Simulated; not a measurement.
# Electron bands of Cu₃N

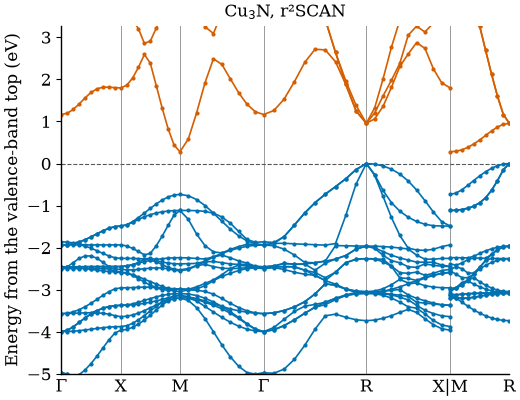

Cu₃N (space group Pm3̄m, No. 221), with a = 3.807 Å. The bands below were computed with r²SCAN (a plane-wave cutoff of 500 eV and 6 × 6 × 6 k-points). Dots are the computed points. Zero is the top of the valence band.

On the lines shown, the highest filled state is at R, the lowest empty one at M. The gap between them is 0.28 eV and indirect; the smallest vertical gap is 0.85 eV, between M and R (about 50 % of the way from M).

The run (SCF, optical response and bands, r2SCAN, Cu3N, 4 atoms, k-mesh 6×6×6, cutoff 500 eV, dense mesh 10×10×10) took 40 s on 4 threads of Arm Neoverse V1, shared host.
